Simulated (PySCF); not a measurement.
# KNa (Sodium Potassium) at revPBE/def2-TZVPPD

What is the vertical electron affinity of KNa (Sodium Potassium) at revPBE/def2-TZVPPD? Input form: a Python script.

The calculation is run with PySCF 2.14.0.

3 further runs of the same task are left out: 3 set aside as unsound or not needed. Runs told in other sessions of the task aren't counted.

### 1 The molecule

KNa has 2 atoms, charge 0, and is taken as a singlet. SMILES: `[Na][K]`. The shape comes from GFN2-xTB, which is rough for such elements, and wasn't checked as a minimum.

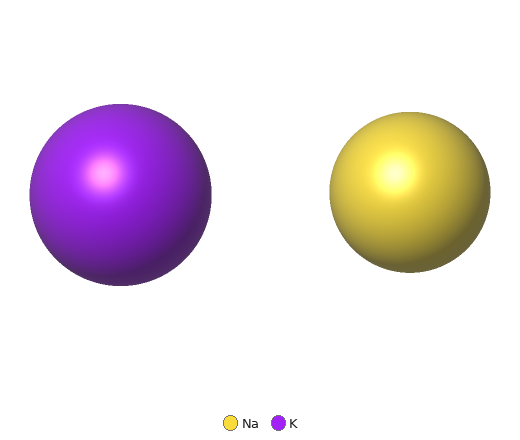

Viewed from a chosen angle; sodium yellow, potassium purple.

### 2 The energy at revPBE/def2-TZVPPD

calc.py reads:

```python
from pyscf import gto, dft

system = gto.Mole()
system.atom = '''
Na     0.000000     0.000000     0.000000
K      0.000000     0.000000     5.759110
'''
system.charge = 0
system.unit = 'bohr'
system.spin = 0
system.basis = 'def2-tzvppd'
system.verbose = 4
system.max_memory = 1860
system.build()

calc0 = dft.RKS(system)
calc0.xc = 'revpbe'
calc0.grids.level = 5
calc0.conv_tol = 1e-10
calc0.kernel()
if not calc0.converged:
    calc0 = calc0.newton().run(calc0.mo_coeff, calc0.mo_occ)

etot = calc0.e_tot
print('E = %.10f Eh' % etot)
```

On the command line:

```sh
OMP_NUM_THREADS=1 python calc.py
```

Standard output:

```text
PySCF version 2.14.0

[INPUT] num. atoms = 2
[INPUT] num. electrons = 30
[INPUT] charge = 0
[INPUT] spin (= nelec alpha-beta = 2S) = 0
[INPUT] symmetry False subgroup None
[INPUT] Mole.unit = bohr
[INPUT] Symbol           X                Y                Z      unit          X                Y                Z       unit  Magmom
[INPUT]  1 Na     0.000000000000   0.000000000000   0.000000000000 AA    0.000000000000   0.000000000000   0.000000000000 Bohr   0.0
[INPUT]  2 K      0.000000000000   0.000000000000   3.047589767181 AA    0.000000000000   0.000000000000   5.759110000000 Bohr   0.0

nuclear repulsion = 36.290329582175
number of shells = 27
number of NR pGTOs = 124
number of NR cGTOs = 71
basis = def2-tzvppd
ecp = {}

******** <class 'pyscf.dft.rks.RKS'> ********
method = RKS
initial guess = minao
damping factor = 0
level_shift factor = 0
DIIS = <class 'pyscf.scf.diis.CDIIS'>
diis_start_cycle = 1
diis_space = 8
diis_damp = 0
SCF conv_tol = 1e-10
SCF conv_tol_grad = None
SCF max_cycles = 50
direct_scf = True
direct_scf_tol = 1e-13
XC library pyscf.dft.libxc version 7.0.0
    S. Lehtola, C. Steigemann, M. J.T. Oliveira, and M. A.L. Marques.,  SoftwareX 7, 1–5 (2018)
XC functionals = revpbe
    Y. Zhang and W. Yang.,  Phys. Rev. Lett. 80, 890 (1998)
    J. P. Perdew, K. Burke, and M. Ernzerhof.,  Phys. Rev. Lett. 77, 3865 (1996)
    J. P. Perdew, K. Burke, and M. Ernzerhof.,  Phys. Rev. Lett. 78, 1396 (1997)
radial grids:
    Treutler-Ahlrichs [JCP 102, 346 (1995); DOI:10.1063/1.469408] (M4) radial grids

becke partition: Becke, JCP 88, 2547 (1988); DOI:10.1063/1.454033
pruning grids: <function nwchem_prune>
grids dens level: 5
symmetrized grids: False
atomic radii adjust function: <function treutler_atomic_radii_adjust>
small_rho_cutoff = 0
Set gradient conv threshold to 1e-05
Initial guess from minao.
tot grids = 83752
init E= -762.054519848979
  HOMO = -0.125159595970056  LUMO = -0.0681150805383197  gap/eV = 1.55226
cycle= 1 E= -762.057302077529  delta_E= -0.00278  |g|= 0.13  |ddm|= 1.13
  HOMO = -0.0934709790507906  LUMO = -0.0533516509455056  gap/eV = 1.09170
cycle= 2 E= -762.046564354922  delta_E= 0.0107  |g|= 0.159  |ddm|= 1.05
  HOMO = -0.105989080899739  LUMO = -0.0555703274488781  gap/eV = 1.37196
cycle= 3 E= -762.061390381641  delta_E= -0.0148  |g|= 0.0496  |ddm|= 0.856
  HOMO = -0.103773762090465  LUMO = -0.0560789881708823  gap/eV = 1.29784
cycle= 4 E= -762.06316843868  delta_E= -0.00178  |g|= 0.00495  |ddm|= 0.278
  HOMO = -0.10404193642721  LUMO = -0.0562327354275824  gap/eV = 1.30095
cycle= 5 E= -762.063172051831  delta_E= -3.61e-06  |g|= 0.00266  |ddm|= 0.0344
  HOMO = -0.104013197016287  LUMO = -0.0563072635031663  gap/eV = 1.29814
cycle= 6 E= -762.06318070127  delta_E= -8.65e-06  |g|= 0.000269  |ddm|= 0.0208
  HOMO = -0.103994190558291  LUMO = -0.0562898075390592  gap/eV = 1.29810
cycle= 7 E= -762.063180723113  delta_E= -2.18e-08  |g|= 7.55e-05  |ddm|= 0.000741
  HOMO = -0.104000101671223  LUMO = -0.0562909407597756  gap/eV = 1.29823
cycle= 8 E= -762.063180725472  delta_E= -2.36e-09  |g|= 6.36e-06  |ddm|= 0.0003
  HOMO = -0.104000551611039  LUMO = -0.0562903281307294  gap/eV = 1.29826
cycle= 9 E= -762.063180725506  delta_E= -3.48e-11  |g|= 3.91e-06  |ddm|= 9.78e-05
  HOMO = -0.103999664139748  LUMO = -0.0562901492332841  gap/eV = 1.29824
Extra cycle  E= -762.063180725456  delta_E= 5.07e-11  |g|= 7.79e-06  |ddm|= 8.56e-05
converged SCF energy = -762.063180725456
E = -762.0631807255 Eh
```

It took 4.2 s on 1 thread of Arm Neoverse V1, shared host; peak memory 0.33 GiB.

### 3 The doublet anion, same level

input.py reads:

```python
from pyscf import gto, dft

molecule = gto.Mole()
molecule.atom = '''
Na   0.000000   0.000000   0.000000
K    0.000000   0.000000   3.047590
'''
molecule.charge = -1
molecule.max_memory = 1860
molecule.basis = 'def2-tzvppd'
molecule.spin = 1
molecule.verbose = 3
molecule.build()

calc0 = dft.UKS(molecule)
calc0.xc = 'revpbe'
calc0.grids.level = 5
calc0.conv_tol = 1e-10
calc0.kernel()
if not calc0.converged:
    calc0 = calc0.newton().run(calc0.mo_coeff, calc0.mo_occ)

e_final = calc0.e_tot
print(f'total energy: {e_final:.8f} hartree')
```

On the command line:

```sh
OMP_NUM_THREADS=1 python input.py
```

Standard output:

```text
WARN: HOMO -0.0681150819893404 >= LUMO -0.0681150819893377

converged SCF energy = -762.077180946776  <S^2> = 0.77672915  2S+1 = 2.0265529
total energy: -762.07718095 hartree
```

Run time: 9.3 s. Hardware: 1 thread of Arm Neoverse V1, shared host; peak memory 0.34 GiB.

### 4 Outcome

At revPBE/def2-TZVPPD:

| quantity | value |
| --- | --- |
| singlet KNa: total energy | -762.06318 Eh |
| singlet KNa: dipole moment | 2.60 D |
| singlet KNa: HOMO energy | -2.83 eV |
| singlet KNa: LUMO energy | -1.53 eV |
| singlet KNa: HOMO–LUMO gap | 1.30 eV |
| doublet anion: total energy | -762.07718 Eh |
| doublet anion: HOMO energy (highest over α and β) | 0.82 eV |
| doublet anion: LUMO energy (lowest over α and β) | 1.35 eV |
| doublet anion: ⟨S²⟩ | 0.777 |
| vertical electron affinity (to the doublet anion) | 0.381 eV |

In words: At fixed nuclei the extra electron is bound by 0.38 eV (8.8 kcal/mol). The HOMO (doublet anion) lies at positive energy, 0.82 eV, from the functional's self-interaction, a short basis or an electron that isn't bound; only total energies against the neutral tell.
